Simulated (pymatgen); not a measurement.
# Neutron powder lines of CuIr₂S₄

Cuproiridsite (CuIr₂S₄) (space group I4₁/amd, No. 141), with a = 6.864 Å and c = 10.026 Å. What is shown is a simulation from the crystal structure: neutrons of 2.0775 Å, from 0° to 75°, kinematic theory, the atoms at rest. Lines under 0.5 % of the strongest are left out.

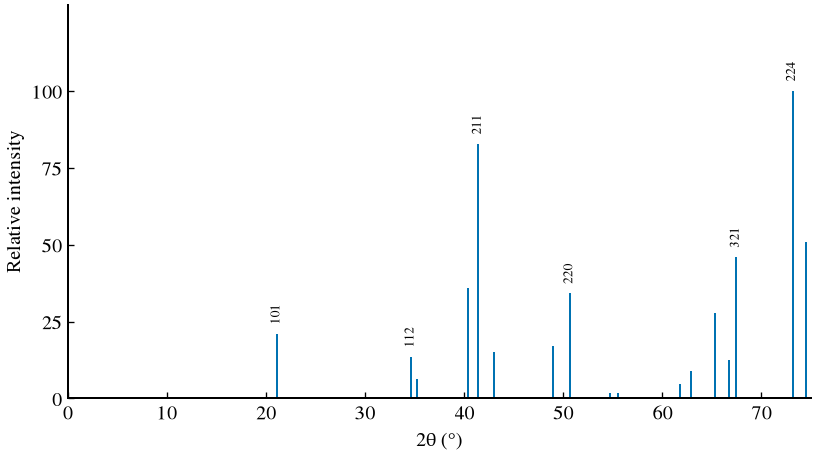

The strongest line is (224) at 2θ = 73.14°, which by Bragg's law belongs to a spacing of 1.744 Å. The next strongest, (211) at 41.45°, reaches 83 % of it. The first line, (101) at 21.14°, comes from the widest-spaced planes that reflect noticeably, 5.664 Å apart. For every line h + k + l is even: the cell is body-centred, and the other reflections cancel.

Run time: 1.7 s on 1 thread of Arm Neoverse V1, shared host (pymatgen, neutron powder pattern, CuIr2S4).
